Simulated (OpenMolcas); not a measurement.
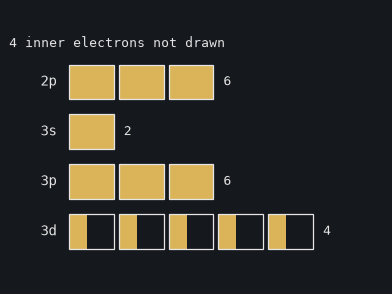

The outer shells of the leading configuration of the lowest level: a box for each of the 2l + 1 orbitals, shaded by the share of the shell that is filled, with the electron count at the right.

## Multiconfigurational calculation for Cr²⁺ (part 1 of 2)

System: Cr²⁺, among 6 point charges of −2.2 e at 1.88 Å, octahedron (Oh), whose field is part of the energies.
Method: state-averaged CASSCF, active space 4 electrons in the shell 3d, basis ANO-RCC-VTZP, DKH2 scalar Hamiltonian, spin-orbit coupling by RASSI with atomic mean-field integrals (OpenMolcas).

Input file:
```
&GATEWAY
Coord
1

Cr 0.0 0.0 0.0
Basis=ANO-RCC-VTZP
Group=XYZ
NoMove
AngMom=0.0 0.0 0.0
AMFI
XField
3 Angstrom 0
1.880000 0.000000 0.000000 -2.200000
0.000000 1.880000 0.000000 -2.200000
0.000000 0.000000 1.880000 -2.200000
&SEWARD
&RASSCF
FileOrb=start.orb
Symmetry=1
Spin=5
nActEl=4 0 0
Inactive=3 6
Ras2=5 0
CIRoot=5 5 1
SDav=5
CIMx=300
Iter=120 100
PrWF=0.3
OrbListing=Nothing
MaxOrb=0
SupSym
1
15 4 5 6 7 8 12 13 14 15 16 17 18 19 20 21
0
>>> COPY $Project.JobIph JOB001
&RASSCF
FileOrb=start.orb
Symmetry=1
Spin=3
nActEl=4 0 0
Inactive=3 6
Ras2=5 0
CIRoot=45 45 1
SDav=45
CIMx=300
Iter=120 100
PrWF=0.3
OrbListing=Nothing
MaxOrb=0
SupSym
1
15 4 5 6 7 8 12 13 14 15 16 17 18 19 20 21
0
>>> COPY $Project.JobIph JOB002
&RASSCF
FileOrb=start.orb
Symmetry=1
Spin=1
nActEl=4 0 0
Inactive=3 6
Ras2=5 0
CIRoot=50 50 1
SDav=50
CIMx=300
Iter=120 100
PrWF=0.3
OrbListing=Nothing
MaxOrb=0
SupSym
1
15 4 5 6 7 8 12 13 14 15 16 17 18 19 20 21
0
>>> COPY $Project.JobIph JOB003
&RASSI
NrOfJobIphs=3 5 45 50
1 2 3 4 5
1 2 3 4 5 6 7 8 9 10 11 12 13 14 15 16 17 18 19 20 21 22 23 24 25 26 27
28 29 30 31 32 33 34 35 36 37 38 39 40 41 42 43 44 45
1 2 3 4 5 6 7 8 9 10 11 12 13 14 15 16 17 18 19 20 21 22 23 24 25 26 27
28 29 30 31 32 33 34 35 36 37 38 39 40 41 42 43 44 45 46 47 48 49 50
IphNames
JOB001
JOB002
JOB003
EJob
SpinOrbit
DIPRint=1.0
SOCoupling=1000.0
Subsets=2
Property=9
'ANGMOM' 1 'ANGMOM' 2 'ANGMOM' 3 'MLTPL  1' 1 'MLTPL  1' 2 'MLTPL  1' 3
'AMFI' 1 'AMFI' 2 'AMFI' 3
SOProperty=3
'ANGMOM' 1 'ANGMOM' 2 'ANGMOM' 3
```

The file start.orb holds starting orbitals from an earlier step. A driver script formed the levels outside the program, from RASSI's spin-orbit matrix and the active-space energies, averaged over the components of each term or state.

Hardware: 1 thread of Intel Xeon (Granite Rapids), 96 GiB of memory available, shared host.

Launched with:
```bash
OMP_NUM_THREADS=1 MOLCAS_MEM=1689 MOLCAS_PROJECT=a pymolcas a.inp > a.log  # once for each step of the input, in one work folder
```

The program's output (extracts):
```
--- SEWARD ---
Basis set label: CR.ANO-RCC...6S5P3D2F1G.

      Electronic valence basis set:
      ------------------
      Associated Effective Charge  24.000000 au
      Associated Actual Charge     24.000000 au
      Nuclear Model: Point charge

      Shell  nPrim  nBasis  Cartesian Spherical Contaminant
         s      21       6        X
         p      15       5        X
         d      10       3                 X
         f       6       2                 X
         g       4       1                 X
                  Relativistic Douglas-Kroll-Hess integrals:
                    - DKH order of Hamiltonian: 2
                    - DKH order of Properties : 0
                  Atomic mean-field integrals
--- RASSCF ---
Wave function specifications:
      -----------------------------

      Number of closed shell electrons          18
      Number of electrons in active shells       4
      Max number of holes in RAS1 space          0
      Max nr of electrons in RAS3 space          0
      Number of inactive orbitals                9
      Number of active orbitals                  5
      Number of secondary orbitals              45
      Spin quantum number                      2.0
      State symmetry                             1
Orbital specifications:
      -----------------------

      Symmetry species                           1   2
                                                ag  au
      Frozen orbitals                            0   0
      Inactive orbitals                          3   6
      Active orbitals                            5   0
      RAS1 orbitals                              0   0
      RAS2 orbitals                              5   0
      RAS3 orbitals                              0   0
      Secondary orbitals                        22  23
      Deleted orbitals                           0   0
      Number of basis functions                 30  29
      Number of CSFs                             5
      Number of root(s) required                 5
      Iter CI   SX   CI       RASSCF       Energy    max ROT     max BLB   max BLB  Level Ln srch  Step   QN
          iter iter root      energy       change     param      element    value   shift minimum  type update
 Nr of preliminary CI iterations:   1
      Total energies have been shifted. Add                -1000.00 au
        1   1   12    0   -56.25639876    0.00E+00  -2.07E-01*   8  16 1  1.69E-01*  0.00   0.00    SX    NO
        2   1   14    0   -56.30626297   -4.99E-02* -2.49E-01*   6  12 2  1.59E-01*  0.00   0.00    SX    NO
        3   1   12    0   -56.25432031    5.19E-02* -2.24E-01*   5  11 2 -2.01E-01*  0.00   0.00    SX    NO
        4   1   14    0   -56.29908164   -4.48E-02*  2.13E-01*   6  12 2  2.00E-01*  0.00   0.00    SX    NO
        5   1   12    0   -56.26210036    3.70E-02*  6.49E-02    4  10 2 -1.99E-01*  0.00   0.41    LS   YES
        6   1   12    0   -56.31421675   -5.21E-02*  9.28E-02    4  10 2 -7.40E-02*  0.00   1.93    QN   YES
        7   1   13    0   -56.33220571   -1.80E-02*  6.69E-03    5  18 1 -6.03E-03*  0.00   0.95    QN   YES
        8   1   10    0   -56.33233088   -1.25E-04* -3.37E-03    7  15 1  1.66E-03*  0.00   0.82    QN   YES
        9   1   10    0   -56.33235002   -1.91E-05* -2.79E-04    5  11 2  7.29E-04*  0.00   1.02    QN   YES
       10   1    8    0   -56.33235046   -4.41E-07* -9.50E-05    6  19 1 -5.75E-05   0.00   0.92    QN   YES
       11   1    7    0   -56.33235048   -1.66E-08* -9.92E-06    3  12 2  1.71E-05   0.00   0.92    QN   YES
       12   1    4    0   -56.33235048   -3.48E-10   4.13E-07    3  12 2 -1.46E-06   0.00   0.96    QN   YES
      Convergence after 12 iterations
       13   1    4    0   -56.33235048   -2.05E-12   4.13E-07    3  12 2  3.53E-07   0.00   0.96    QN   YES
      Natural orbitals and occupation numbers for root  1
      sym 1:   1.000000   1.000000  -0.000000   1.000000   1.000000
      Natural orbitals and occupation numbers for root  2
      sym 1:   1.000000   1.000000   0.000000   1.000000   1.000000
      Natural orbitals and occupation numbers for root  3
      sym 1:   1.000000   1.000000   1.000000   0.000000   1.000000
::    RASSCF root number  1 Total energy:  -1056.35719969
::    RASSCF root number  2 Total energy:  -1056.35719969
::    RASSCF root number  3 Total energy:  -1056.31578434
::    RASSCF root number  4 Total energy:  -1056.31578434
::    RASSCF root number  5 Total energy:  -1056.31578434
--- RASSCF ---
Wave function specifications:
      -----------------------------

      Number of closed shell electrons          18
      Number of electrons in active shells       4
      Max number of holes in RAS1 space          0
      Max nr of electrons in RAS3 space          0
      Number of inactive orbitals                9
      Number of active orbitals                  5
      Number of secondary orbitals              45
      Spin quantum number                      1.0
      State symmetry                             1
Orbital specifications:
      -----------------------

      Symmetry species                           1   2
                                                ag  au
      Frozen orbitals                            0   0
      Inactive orbitals                          3   6
      Active orbitals                            5   0
      RAS1 orbitals                              0   0
      RAS2 orbitals                              5   0
      RAS3 orbitals                              0   0
      Secondary orbitals                        22  23
      Deleted orbitals                           0   0
      Number of basis functions                 30  29
      Number of CSFs                            45
      Number of root(s) required                45
      Iter CI   SX   CI       RASSCF       Energy    max ROT     max BLB   max BLB  Level Ln srch  Step   QN
          iter iter root      energy       change     param      element    value   shift minimum  type update
 Nr of preliminary CI iterations:   1
      Total energies have been shifted. Add                -1000.00 au
        1   1   13    0   -56.19959115    0.00E+00  -6.20E-02    4  12 1 -1.54E-02*  0.00   0.00    SX    NO
        2   1   14    0   -56.19822817    1.36E-03*  7.30E-02    5  10 2 -4.37E-02*  0.00   0.00    SX    NO
        3   1   18    0   -56.19679090    1.44E-03*  1.07E-01*   5  10 2  5.59E-02*  0.00   0.00    SX    NO
        4   1   14    0   -56.18861679    8.17E-03* -1.28E-01*   5  10 2 -8.33E-02*  0.00   0.00    SX    NO
        5   1   19    0   -56.18799947    6.17E-04*  8.28E-02    5  10 2  1.03E-01*  0.00   0.48    SX   YES
        6   1   14    0   -56.20066971   -1.27E-02* -1.34E-02    4  12 1  1.07E-02*  0.00   0.82    QN   YES
        7   1   13    0   -56.20141793   -7.48E-04*  1.66E-02    5  10 2 -6.73E-03*  0.00   1.55    SX   YES
        8   1   14    0   -56.20135958    5.84E-05*  1.37E-02    5  10 2  1.16E-02*  0.00   0.46    SX   YES
        9   1   13    0   -56.20148529   -1.26E-04* -5.01E-03    5  10 2 -6.61E-03*  0.00   0.61    QN   YES
       10   1   11    0   -56.20156768   -8.24E-05* -5.40E-04    4  12 1  3.11E-04*  0.00   1.08    QN   YES
       11   1    8    0   -56.20156822   -5.32E-07* -2.15E-05    3  10 1  2.28E-05   0.00   0.96    QN   YES
       12   1    5    0   -56.20156822   -1.85E-09  -1.25E-06    3  10 1  5.74E-06   0.00   1.06    QN   YES
      Convergence after 12 iterations
       13   1    5    0   -56.20156822   -2.96E-11  -1.25E-06    3  10 1  4.39E-07   0.00   1.06    QN   YES
      Natural orbitals and occupation numbers for root  1
      sym 1:   1.895613   0.999673   0.025398   1.000250   0.079065
      Natural orbitals and occupation numbers for root  2
      sym 1:   1.009360   0.988657   0.023843   1.906833   0.071306
      Natural orbitals and occupation numbers for root  3
      sym 1:   1.009439   1.906926   0.071244   0.988563   0.023828
::    RASSCF root number  1 Total energy:  -1056.30178448
::    RASSCF root number  2 Total energy:  -1056.30178448
::    RASSCF root number  3 Total energy:  -1056.30178448
::    RASSCF root number  4 Total energy:  -1056.27199848
::    RASSCF root number  5 Total energy:  -1056.27199848
::    RASSCF root number  6 Total energy:  -1056.27199848
::    RASSCF root number  7 Total energy:  -1056.27019431
::    RASSCF root number  8 Total energy:  -1056.27019431
::    RASSCF root number  9 Total energy:  -1056.26849380
::    RASSCF root number 10 Total energy:  -1056.26849380
::    RASSCF root number 11 Total energy:  -1056.26849380
::    RASSCF root number 12 Total energy:  -1056.25891511
::    RASSCF root number 13 Total energy:  -1056.25655015
::    RASSCF root number 14 Total energy:  -1056.23751755
::    RASSCF root number 15 Total energy:  -1056.23751755
::    RASSCF root number 16 Total energy:  -1056.23481659
::    RASSCF root number 17 Total energy:  -1056.23481659
::    RASSCF root number 18 Total energy:  -1056.23481659
::    RASSCF root number 19 Total energy:  -1056.22532364
::    RASSCF root number 20 Total energy:  -1056.22532364
::    RASSCF root number 21 Total energy:  -1056.22532364
::    RASSCF root number 22 Total energy:  -1056.21289053
::    RASSCF root number 23 Total energy:  -1056.21289053
::    RASSCF root number 24 Total energy:  -1056.21289053
::    RASSCF root number 25 Total energy:  -1056.20310214
::    RASSCF root number 26 Total energy:  -1056.20310214
::    RASSCF root number 27 Total energy:  -1056.19459184
::    RASSCF root number 28 Total energy:  -1056.19459184
::    RASSCF root number 29 Total energy:  -1056.19459184
::    RASSCF root number 30 Total energy:  -1056.18768469
--- RASSCF ---
Wave function specifications:
      -----------------------------

      Number of closed shell electrons          18
      Number of electrons in active shells       4
      Max number of holes in RAS1 space          0
      Max nr of electrons in RAS3 space          0
      Number of inactive orbitals                9
      Number of active orbitals                  5
      Number of secondary orbitals              45
      Spin quantum number                      0.0
      State symmetry                             1
Orbital specifications:
      -----------------------

      Symmetry species                           1   2
                                                ag  au
      Frozen orbitals                            0   0
      Inactive orbitals                          3   6
      Active orbitals                            5   0
      RAS1 orbitals                              0   0
      RAS2 orbitals                              5   0
      RAS3 orbitals                              0   0
      Secondary orbitals                        22  23
      Deleted orbitals                           0   0
      Number of basis functions                 30  29
      Number of CSFs                            50
      Number of root(s) required                50
      Iter CI   SX   CI       RASSCF       Energy    max ROT     max BLB   max BLB  Level Ln srch  Step   QN
          iter iter root      energy       change     param      element    value   shift minimum  type update
 Nr of preliminary CI iterations:   1
      Total energies have been shifted. Add                -1000.00 au
        1   1   10    0   -56.13715541    0.00E+00  -2.71E-02    8  14 1 -7.30E-03*  0.00   0.00    SX    NO
        2   1   14    0   -56.13691997    2.35E-04* -3.42E-02    6  12 2 -2.07E-02*  0.00   0.00    SX    NO
        3   1   14    0   -56.13635991    5.60E-04*  5.04E-02    6  12 2  2.77E-02*  0.00   0.00    SX    NO
        4   1   14    0   -56.13454135    1.82E-03* -6.75E-02    6  12 2 -4.16E-02*  0.00   0.00    SX    NO
        5   1   16    0   -56.13288038    1.66E-03*  5.39E-02    6  12 2  5.64E-02*  0.00   0.44    SX   YES
        6   1   14    0   -56.13682843   -3.95E-03* -1.20E-02    6  12 2 -1.78E-02*  0.00   0.71    QN   YES
        7   1   13    0   -56.13756952   -7.41E-04* -5.71E-03    6  12 2 -4.31E-03*  0.00   1.40    QN   YES
        8   1    9    0   -56.13763513   -6.56E-05* -5.16E-04    6  12 2  3.22E-04*  0.00   0.91    QN   YES
        9   1    8    0   -56.13763578   -6.52E-07* -2.96E-05    6  12 2  5.63E-05   0.00   0.96    QN   YES
       10   1    7    0   -56.13763578   -4.30E-09  -3.23E-06    3  12 2  6.46E-06   0.00   0.96    QN   YES
      Convergence after 10 iterations
       11   1    7    0   -56.13763578   -1.12E-10  -3.23E-06    3  10 1  1.19E-06   0.00   0.96    QN   YES
      Natural orbitals and occupation numbers for root  1
      sym 1:   0.967313   1.838825   0.117171   1.027868   0.048822
      Natural orbitals and occupation numbers for root  2
      sym 1:   0.971861   1.023086   0.049022   1.838569   0.117462
      Natural orbitals and occupation numbers for root  3
      sym 1:   1.832285   1.004223   0.121066   0.989980   0.052446
::    RASSCF root number  1 Total energy:  -1056.25960357
::    RASSCF root number  2 Total energy:  -1056.25960357
::    RASSCF root number  3 Total energy:  -1056.25960357
::    RASSCF root number  4 Total energy:  -1056.25502338
::    RASSCF root number  5 Total energy:  -1056.25502338
::    RASSCF root number  6 Total energy:  -1056.23721256
::    RASSCF root number  7 Total energy:  -1056.22951750
::    RASSCF root number  8 Total energy:  -1056.22951750
::    RASSCF root number  9 Total energy:  -1056.22951750
::    RASSCF root number 10 Total energy:  -1056.22910165
::    RASSCF root number 11 Total energy:  -1056.22265045
::    RASSCF root number 12 Total energy:  -1056.22265045
::    RASSCF root number 13 Total energy:  -1056.22265045
::    RASSCF root number 14 Total energy:  -1056.20360219
::    RASSCF root number 15 Total energy:  -1056.20360219
::    RASSCF root number 16 Total energy:  -1056.18634768
::    RASSCF root number 17 Total energy:  -1056.18634768
::    RASSCF root number 18 Total energy:  -1056.18634768
::    RASSCF root number 19 Total energy:  -1056.17557837
::    RASSCF root number 20 Total energy:  -1056.17557837
::    RASSCF root number 21 Total energy:  -1056.17437085
::    RASSCF root number 22 Total energy:  -1056.15550483
::    RASSCF root number 23 Total energy:  -1056.15550483
::    RASSCF root number 24 Total energy:  -1056.15550483
::    RASSCF root number 25 Total energy:  -1056.15446381
::    RASSCF root number 26 Total energy:  -1056.15446381
::    RASSCF root number 27 Total energy:  -1056.15446381
::    RASSCF root number 28 Total energy:  -1056.13700046
::    RASSCF root number 29 Total energy:  -1056.13236917
::    RASSCF root number 30 Total energy:  -1056.13236917
```

(Continued in part 2.) Outcome of the run: converged.

Run time: the OpenMolcas run behind this needed 18 s of wall time on one thread of Intel Xeon 6975P-C (Granite Rapids). The machine was shared with other jobs.
